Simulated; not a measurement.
**Geometry relaxation, with input and output: Hg8H (part 1 of 3)**

The run: geometry relaxation of Hg8H (Pm, 9 atoms in the cell). Method and program: DFT PBE, scalar-relativistic, plane waves, PAW, no spin polarisation.

The structure derives from a Materials Project entry. It belongs to a series of runs on one base structure; here: 1 H put on empty site 1 of 2 host cells, relaxed.

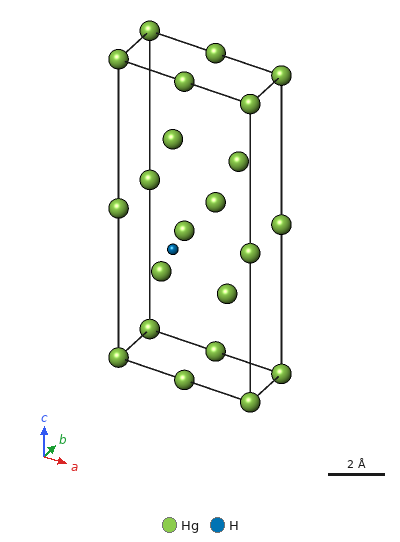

The input geometry (ball-and-stick view of the cell of the calculation, seen slightly off an axis). An atom can appear more than once, as a periodic image.

Input file:
```yaml
crystal:
  lattice:
    - [7.1677514152, 0.0, 0.0]
    - [-1.7919378538, 3.1037274068, 0.0]
    - [0.0, 0.0, 11.3192043242]
  atoms:
    - { symbol: Hg, position: [0.0, 0.0, 0.0] }
    - { symbol: Hg, position: [0.5, 0.0, 0.0] }
    - { symbol: Hg, position: [0.1666666667, 0.6666666667, 0.25] }
    - { symbol: Hg, position: [0.6666666667, 0.6666666667, 0.25] }
    - { symbol: Hg, position: [0.0, 0.0, 0.5] }
    - { symbol: Hg, position: [0.5, 0.0, 0.5] }
    - { symbol: Hg, position: [0.3333333333, 0.3333333333, 0.75] }
    - { symbol: Hg, position: [0.8333333333, 0.3333333333, 0.75] }
    - { symbol: H, position: [0.3333333333, 0.3333333333, 0.380952381] }
basis:
  ecutwfc: 420
kpoints:
  mp_grid: { grid: [6, 6, 2] }
hamiltonian:
  xc: pbe
scf:
  occupations: { method: gaussian, width: 0.1 }
output:
  forces: true
  stress: true
  eigenvalues: true
relax:
  adjacent_minimum: "off"
  f_tol: 0.0325
  max_steps: 70
  cell: { stress_tol: 0.24 }
```

Machine: 2 threads of Intel Xeon (Sapphire Rapids), 16 GiB of memory available, shared host.

Command:
```bash
dft run input.yaml --threads 2 --pin off --max-ram 5120MiB --backend cpu --events-out ev --progress --plain --runs-dir out
```

Log:
```
Engine: dft, x86_64-unknown-linux-gnu
Pseudopotentials: kind: paw
Pseudopotential: Hg, paw, valence charge 20, recommended cutoff 420 eV (normal), Hg.paw
Pseudopotential: H, paw, valence charge 1, recommended cutoff 420 eV (normal), H.paw
Functional definition: PBE
  parameter kappa = 0.804
  parameter beta = 0.06672455060314922
  exchange = pbe_x(kappa = kappa, mu = beta*pi^2/3)
  correlation = pbe_c(beta = beta)
Crystal: 9 atoms, lattice volume = 251.815 Å³
Basis set: ecut = 420 eV, 4871 PW (Γ), exchange–correlation on 96×48×160 points (8 copies of the dense FFT grid, shifted against one another)
Bands: 97, of which v1, the nominal top of the filled ones, is band 81 counted from 1 (80 counted from 0)
Symmetry: 2 space group operations
Space group: Pm (ITA 6), of the structure as read, at distance tolerance 6.3e-5 Å
k-points: 32 of 72 (time reversal used)
Non-local potential: Hg, projectors of the file, l = 0: 3, l = 1: 2, l = 2: 2, l = 3: 1
Non-local potential: H, projectors of the file, l = 0: 2, l = 1: 1
PAW form: soft (Blöchl's): semilocal exchange-correlation on the pseudo side does not see the compensation charge
PAW one-centre angular grid: Hg, 590 points (default); XC on 64 Gauss nodes
PAW one-centre angular grid: H, 110 points (default); XC on 64 Gauss nodes
Initial density: superposition of atomic densities (neutral atoms: chi_scale 0, normalization atom), corrected by the library's trained network
Initial wavefunctions: pseudopotential atomic-orbital guess
Functional: x = pbe(κ = 0.804, μ = 0.2195149727645171), c = pbe(β = 0.06672455060314922)
SCF iter   1: F=—  HF=-110521.833084 eV  |F-HF|=—  |Δ(HF+E_count)|=         —  Δρ=3.55e-3  dr2=1.32e-1  ethr=1.77e-3  ⟨swp⟩=5.5  Hψ=10286  notcnv=0  defer=61
preconditioner: auto → LDOS  [metal: Δε(μ)=0.013 eV  Ē_g=9.995 eV  σ=0.100 eV  W_gap=0.07  n_scr=70 (ndim 8)  ℏωp=23.0 eV  f_vac=0.020  D(μ)=3.04/eV (n_scr^D=10)  β→1.0]
SCF iter   2: F=—  HF=-110521.823425 eV  |F-HF|=—  |Δ(HF+E_count)|=   9.66e-3  Δρ=2.43e-3  dr2=2.09e-2  ethr=8.21e-5  ⟨swp⟩=1.0  Hψ=3584  notcnv=0  defer=87
SCF iter   3: F=—  HF=-110521.821906 eV  |F-HF|=—  |Δ(HF+E_count)|=   1.52e-3  Δρ=1.86e-3  dr2=2.41e-2  ethr=1.30e-5  ⟨swp⟩=2.0  Hψ=4353  notcnv=0  defer=87
SCF iter   4: F=—  HF=-110521.818714 eV  |F-HF|=—  |Δ(HF+E_count)|=   3.19e-3  Δρ=9.86e-4  dr2=3.39e-3  ethr=1.30e-5  ⟨swp⟩=2.1  Hψ=4106  notcnv=0  defer=87
SCF iter   5: F=—  HF=-110521.818097 eV  |F-HF|=—  |Δ(HF+E_count)|=   6.17e-4  Δρ=3.94e-4  dr2=6.75e-4  ethr=2.11e-6  ⟨swp⟩=2.0  Hψ=4358  notcnv=0  defer=87
SCF iter   6: F=—  HF=-110521.817936 eV  |F-HF|=—  |Δ(HF+E_count)|=   1.60e-4  Δρ=1.26e-4  dr2=6.40e-5  ethr=4.19e-7  ⟨swp⟩=2.0  Hψ=4393  notcnv=0  defer=87
SCF iter   7: F=—  HF=-110521.817955 eV  |F-HF|=—  |Δ(HF+E_count)|=   1.91e-5  Δρ=2.94e-5  dr2=2.36e-6  ethr=3.97e-8  ⟨swp⟩=2.0  Hψ=4509  notcnv=0  defer=87
SCF iter   8: F=—  HF=-110521.817956 eV  |F-HF|=—  |Δ(HF+E_count)|=   4.00e-7  Δρ=1.00e-5  dr2=2.98e-7  ethr=1.47e-9  ⟨swp⟩=2.0  Hψ=4373  notcnv=0  defer=87
SCF iter   9: F=-110521.817956 eV  HF=-110521.817956 eV  |F-HF|=9.62e-9  |Δ(HF+E_count)|=   8.94e-8  Δρ=2.75e-6  dr2=3.08e-8  ethr=6.21e-11  ⟨swp⟩=11.1  Hψ=15283  notcnv=0
SCF 1 converged in 9 iterations: F = -110521.817956 eV  dr2 = 3.08e-8
  greatest PAW one-centre occupation: 1.000 electrons in one spin orbital (limit 2), on the Hg atom at site 4 (counted from 0), in its partial waves of l = 0
relax step   1: F+E_penalty+E_count = -110521.81795586 eV  Δ(F+E_penalty+E_count) = +0.000e0 eV  max|allowed force component| = 8.962e-2 eV/Å  Δτ_max = 0.0000 Å  P = -0.672 GPa  Ω = 251.815 Å³  (9 SCF iters, dr2 threshold 1.00e-7 eV, accepted)
Crystal: 9 atoms, lattice volume = 243.258 Å³
Basis set: ecut = 420 eV, 4735 PW (Γ), exchange–correlation on 96×48×160 points (8 copies of the dense FFT grid, shifted against one another)
Initial density: handed on by an earlier stage of this run
Initial wavefunctions: those handed on with the density
iter 1 solved again at ethr=9.56e-6 eV; its pass at ethr=3.10e-3 eV (dr2=1.54e-2 eV) is discarded
SCF iter   1: F=—  HF=-110521.869851 eV  |F-HF|=—  |Δ(HF+E_count)|=         —  Δρ=2.18e-3  dr2=1.48e-2  ethr=9.56e-6  ⟨swp⟩=2.6  Hψ=15055  notcnv=0
preconditioner: auto → LDOS  [metal: Δε(μ)=0.010 eV  Ē_g=10.094 eV  σ=0.100 eV  W_gap=0.06  n_scr=70 (ndim 8)  ℏωp=23.4 eV  f_vac=0.018  D(μ)=2.87/eV (n_scr^D=10)  β→1.0]
SCF iter   2: F=—  HF=-110521.869901 eV  |F-HF|=—  |Δ(HF+E_count)|=   5.05e-5  Δρ=1.67e-3  dr2=1.08e-2  ethr=9.17e-6  ⟨swp⟩=2.0  Hψ=5431  notcnv=0
SCF iter   3: F=—  HF=-110521.867382 eV  |F-HF|=—  |Δ(HF+E_count)|=   2.52e-3  Δρ=4.97e-4  dr2=1.02e-3  ethr=6.69e-6  ⟨swp⟩=2.1  Hψ=4983  notcnv=0
SCF iter   4: F=—  HF=-110521.867233 eV  |F-HF|=—  |Δ(HF+E_count)|=   1.49e-4  Δρ=2.66e-4  dr2=2.84e-4  ethr=6.31e-7  ⟨swp⟩=2.0  Hψ=4592  notcnv=0
SCF iter   5: F=—  HF=-110521.867219 eV  |F-HF|=—  |Δ(HF+E_count)|=   1.37e-5  Δρ=1.64e-4  dr2=9.57e-5  ethr=1.77e-7  ⟨swp⟩=2.1  Hψ=4585  notcnv=0
SCF iter   6: F=—  HF=-110521.867202 eV  |F-HF|=—  |Δ(HF+E_count)|=   1.70e-5  Δρ=6.07e-5  dr2=1.71e-5  ethr=5.94e-8  ⟨swp⟩=2.0  Hψ=4501  notcnv=0
SCF iter   7: F=—  HF=-110521.867199 eV  |F-HF|=—  |Δ(HF+E_count)|=   3.56e-6  Δρ=2.69e-5  dr2=1.42e-6  ethr=1.06e-8  ⟨swp⟩=2.0  Hψ=4514  notcnv=0
SCF iter   8: F=-110521.867199 eV  HF=-110521.867200 eV  |F-HF|=7.68e-8  |Δ(HF+E_count)|=   5.94e-7  Δρ=6.43e-6  dr2=1.35e-7  ethr=5.59e-10  ⟨swp⟩=6.7  Hψ=12827  notcnv=0
SCF 2 converged in 8 iterations: F = -110521.867199 eV  dr2 = 1.35e-7
[... from here on the iterations of each SCF are left out, up to the last one ...]
relax step   2: F+E_penalty+E_count = -110521.86719943 eV  Δ(F+E_penalty+E_count) = -4.924e-2 eV  max|allowed force component| = 9.515e-2 eV/Å  Δτ_max = 0.1337 Å  P = -0.363 GPa  Ω = 243.258 Å³  energy of the carried Pulay correction = +2.679e-3 eV  (8 SCF iters, dr2 threshold 9.00e-7 eV, accepted)
Crystal: 9 atoms, lattice volume = 233.473 Å³
Basis set: ecut = 420 eV, 4561 PW (Γ), exchange–correlation on 96×48×160 points (8 copies of the dense FFT grid, shifted against one another)
preconditioner: auto → LDOS  [metal: Δε(μ)=0.021 eV  Ē_g=10.261 eV  σ=0.100 eV  W_gap=0.12  n_scr=70 (ndim 8)  ℏωp=23.9 eV  f_vac=0.012  D(μ)=2.99/eV (n_scr^D=10)  β→1.0]
SCF 3 converged in 8 iterations: F = -110521.915044 eV  dr2 = 4.74e-8
relax step   3: F+E_penalty+E_count = -110521.91504359 eV  Δ(F+E_penalty+E_count) = -4.784e-2 eV  max|allowed force component| = 1.010e-1 eV/Å  Δτ_max = 0.1078 Å  P = +0.001 GPa  Ω = 233.473 Å³  energy of the carried Pulay correction = +5.859e-3 eV  (8 SCF iters, dr2 threshold 9.00e-7 eV, accepted)
Crystal: 9 atoms, lattice volume = 226.735 Å³
Basis set: ecut = 420 eV, 4429 PW (Γ), exchange–correlation on 96×48×160 points (8 copies of the dense FFT grid, shifted against one another)
preconditioner: auto → Kerker (q_TF=auto, 2.577 Å⁻¹)  [metal: Δε(μ)=0.041 eV  Ē_g=10.407 eV  σ=0.100 eV  W_gap=0.22  n_scr=70 (ndim 8)  ℏωp=24.3 eV  f_vac=0.008  D(μ)=3.34/eV (n_scr^D=14)]
SCF 4 converged in 7 iterations: F = -110521.943302 eV  dr2 = 4.54e-7
relax step   4: F+E_penalty+E_count = -110521.94330230 eV  Δ(F+E_penalty+E_count) = -2.826e-2 eV  max|allowed force component| = 1.635e-1 eV/Å  Δτ_max = 0.1701 Å  P = +0.292 GPa  Ω = 226.735 Å³  energy of the carried Pulay correction = +8.125e-3 eV  (7 SCF iters, dr2 threshold 6.38e-7 eV, accepted)
Crystal: 9 atoms, lattice volume = 223.338 Å³
Basis set: ecut = 420 eV, 4347 PW (Γ), exchange–correlation on 96×48×160 points (8 copies of the dense FFT grid, shifted against one another)
preconditioner: auto → Kerker (q_TF=auto, 2.583 Å⁻¹)  [metal: Δε(μ)=0.027 eV  Ē_g=10.504 eV  σ=0.100 eV  W_gap=0.15  n_scr=70 (ndim 8)  ℏωp=24.5 eV  f_vac=0.006  D(μ)=3.54/eV (n_scr^D=14)]
SCF 5 converged in 7 iterations: F = -110522.016901 eV  dr2 = 6.88e-7
relax step   5: F+E_penalty+E_count = -110522.01690114 eV  Δ(F+E_penalty+E_count) = -7.360e-2 eV  max|allowed force component| = 3.613e-1 eV/Å  Δτ_max = 0.1861 Å  P = +0.580 GPa  Ω = 223.338 Å³  energy of the carried Pulay correction = +9.291e-3 eV  (7 SCF iters, dr2 threshold 9.00e-7 eV, accepted)
Crystal: 9 atoms, lattice volume = 225.572 Å³
Basis set: ecut = 420 eV, 4383 PW (Γ), exchange–correlation on 96×48×160 points (8 copies of the dense FFT grid, shifted against one another)
preconditioner: auto → Kerker (q_TF=auto, 2.579 Å⁻¹)  [metal: Δε(μ)=0.067 eV  Ē_g=10.520 eV  σ=0.100 eV  W_gap=0.35  n_scr=70 (ndim 8)  ℏωp=24.4 eV  f_vac=0.007  D(μ)=3.00/eV (n_scr^D=12)]
SCF 6 converged in 7 iterations: F = -110522.186146 eV  dr2 = 6.79e-7
relax step   6: F+E_penalty+E_count = -110522.18614630 eV  Δ(F+E_penalty+E_count) = -1.692e-1 eV  max|allowed force component| = 4.919e-1 eV/Å  Δτ_max = 0.1949 Å  P = +0.734 GPa  Ω = 225.572 Å³  energy of the carried Pulay correction = +8.522e-3 eV  (7 SCF iters, dr2 threshold 9.00e-7 eV, accepted)
Crystal: 9 atoms, lattice volume = 228.741 Å³
Basis set: ecut = 420 eV, 4463 PW (Γ), exchange–correlation on 96×48×160 points (8 copies of the dense FFT grid, shifted against one another)
preconditioner: auto → LDOS  [metal: Δε(μ)=0.040 eV  Ē_g=10.486 eV  σ=0.100 eV  W_gap=0.22  n_scr=70 (ndim 8)  ℏωp=24.2 eV  f_vac=0.011  D(μ)=2.63/eV (n_scr^D=10)  β→1.0]
SCF 7 converged in 8 iterations: F = -110522.378375 eV  dr2 = 4.26e-8
relax step   7: F+E_penalty+E_count = -110522.37837479 eV  Δ(F+E_penalty+E_count) = -1.922e-1 eV  max|allowed force component| = 4.837e-1 eV/Å  Δτ_max = 0.1950 Å  P = +1.062 GPa  Ω = 228.741 Å³  energy of the carried Pulay correction = +7.444e-3 eV  (8 SCF iters, dr2 threshold 9.00e-7 eV, accepted)
Crystal: 9 atoms, lattice volume = 234.487 Å³
Basis set: ecut = 420 eV, 4573 PW (Γ), exchange–correlation on 96×48×160 points (8 copies of the dense FFT grid, shifted against one another)
preconditioner: auto → LDOS  [insulator: Δε(μ)=0.175 eV  Ē_g=10.425 eV  σ=0.100 eV  W_gap=0.59  n_scr=70 (ndim 8)  ℏωp=23.9 eV  f_vac=0.018  D(μ)=1.76/eV (n_scr^D=6)  ε∞_Penn≈6.2  β→1.0]
SCF 8 converged in 7 iterations: F = -110522.581115 eV  dr2 = 1.58e-7
relax step   8: F+E_penalty+E_count = -110522.58111495 eV  Δ(F+E_penalty+E_count) = -2.027e-1 eV  max|allowed force component| = 3.790e-1 eV/Å  Δτ_max = 0.1949 Å  P = +1.149 GPa  Ω = 234.487 Å³  energy of the carried Pulay correction = +5.524e-3 eV  (7 SCF iters, dr2 threshold 9.00e-7 eV, accepted)
Crystal: 9 atoms, lattice volume = 248.632 Å³
Basis set: ecut = 420 eV, 4865 PW (Γ), exchange–correlation on 96×48×160 points (8 copies of the dense FFT grid, shifted against one another)
preconditioner: auto → LDOS  [insulator: Δε(μ)=0.127 eV  Ē_g=10.205 eV  σ=0.100 eV  W_gap=0.54  n_scr=74 (ndim 8)  ℏωp=23.2 eV  f_vac=0.028  D(μ)=0.53/eV (n_scr^D=2)  ε∞_Penn≈6.2  β→1.0]
SCF 9 converged in 7 iterations: F = -110522.771497 eV  dr2 = 6.41e-7
relax step   9: F+E_penalty+E_count = -110522.77149652 eV  Δ(F+E_penalty+E_count) = -1.904e-1 eV  max|allowed force component| = 1.138e-1 eV/Å  Δτ_max = 0.1944 Å  P = +0.632 GPa  Ω = 248.632 Å³  energy of the carried Pulay correction = +9.860e-4 eV  (7 SCF iters, dr2 threshold 9.00e-7 eV, accepted)
Crystal: 9 atoms, lattice volume = 261.287 Å³
Basis set: ecut = 420 eV, 5111 PW (Γ), exchange–correlation on 96×48×160 points (8 copies of the dense FFT grid, shifted against one another)
preconditioner: auto → Resta (q_TF=auto, 2.517 Å⁻¹)  ε∞=6.1  [insulator: Δε(μ)=0.340 eV  Ē_g=10.024 eV  σ=0.100 eV  W_gap=0.98  n_scr=74 (ndim 8)  ℏωp=22.6 eV  f_vac=0.047  D(μ)=0.04/eV (n_scr^D=0)  ε∞_Penn≈6.1]
SCF 10 converged in 6 iterations: F = -110522.829543 eV  dr2 = 4.19e-7
relax step  10: F+E_penalty+E_count = -110522.82954274 eV  Δ(F+E_penalty+E_count) = -5.805e-2 eV  max|allowed force component| = 4.527e-2 eV/Å  Δτ_max = 0.2000 Å  P = +0.153 GPa  Ω = 261.287 Å³  energy of the carried Pulay correction = -2.861e-3 eV  (6 SCF iters, dr2 threshold 9.00e-7 eV, accepted)
Crystal: 9 atoms, lattice volume = 265.251 Å³
Basis set: ecut = 420 eV, 5177 PW (Γ), exchange–correlation on 96×48×160 points (8 copies of the dense FFT grid, shifted against one another)
preconditioner: auto → Resta (q_TF=auto, 2.510 Å⁻¹)  ε∞=6.1  [insulator: Δε(μ)=0.449 eV  Ē_g=9.960 eV  σ=0.100 eV  W_gap=1.00  n_scr=74 (ndim 8)  ℏωp=22.5 eV  f_vac=0.055  D(μ)=0.00/eV (n_scr^D=0)  ε∞_Penn≈6.1]
the search or the solves at the SCF's close seem to have found levels that the self-consistency loop had missed (the run counts 1). By its estimate they hold under 1e-12 electrons; where the run keeps them, the occupations were computed again with them
SCF 11 converged in 6 iterations: F = -110522.845833 eV  dr2 = 7.81e-8
relax step  11: F+E_penalty+E_count = -110522.84583267 eV  Δ(F+E_penalty+E_count) = -1.629e-2 eV  max|allowed force component| = 1.710e-2 eV/Å  Δτ_max = 0.2000 Å  P = -0.028 GPa  Ω = 265.251 Å³  energy of the carried Pulay correction = -4.028e-3 eV  (6 SCF iters, dr2 threshold 1.28e-7 eV, accepted)
Crystal: 9 atoms, lattice volume = 266.389 Å³
Basis set: ecut = 420 eV, 5203 PW (Γ), exchange–correlation on 96×48×160 points (8 copies of the dense FFT grid, shifted against one another)
preconditioner: auto → Resta (q_TF=auto, 2.509 Å⁻¹)  ε∞=6.1  [insulator: Δε(μ)=0.496 eV  Ē_g=9.945 eV  σ=0.100 eV  W_gap=1.00  n_scr=74 (ndim 8)  ℏωp=22.4 eV  f_vac=0.061  D(μ)=0.00/eV (n_scr^D=0)  ε∞_Penn≈6.1]
SCF 12 converged in 9 iterations: F = -110522.850970 eV  dr2 = 2.59e-10
relax step  12: F+E_penalty+E_count = -110522.85097000 eV  Δ(F+E_penalty+E_count) = -5.137e-3 eV  max|allowed force component| = 2.453e-2 eV/Å  Δτ_max = 0.1953 Å  P = -0.059 GPa  Ω = 266.389 Å³  energy of the carried Pulay correction = -4.359e-3 eV  (9 SCF iters, accepted)
```

Cost: the PBE cell relaxation behind this (9 atoms in its input) took 5.4 min on 2 threads of Intel Xeon Platinum 8488C (Sapphire Rapids). The machine was shared, so the time is rough. The program was a development build.
